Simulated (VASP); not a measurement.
# Bands of Bi₂Pd along high-symmetry lines, by element

Urvantsevite (Bi₂Pd), tetragonal, space group I4/mmm (No. 139), with a = 3.406 Å and c = 13.154 Å. Calculated in VASP with the r²SCAN functional (9 × 9 × 9 k-points). The size of the dots shows how much of each state lies on each element, as shares of the weight projected on atoms.

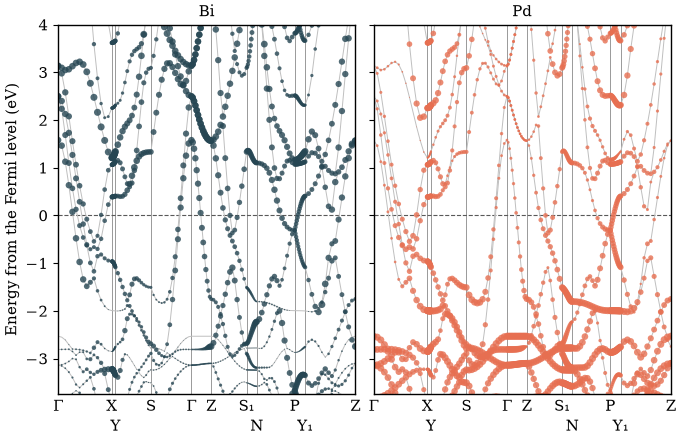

Within 0.3 eV of the Fermi level the states on these lines have 55 % of their weight on Bi and 45 % on Pd. The run leaves out spin–orbit coupling, which for Bi splits and shifts bands noticeably.

The run (VASP, SCF and bands, r2SCAN, Bi2Pd, 3 atoms, k-mesh 9×9×9, cutoff 400 eV) took 8.4 min on 4 MPI ranks of AMD EPYC 7R13 (Zen 3), shared host.
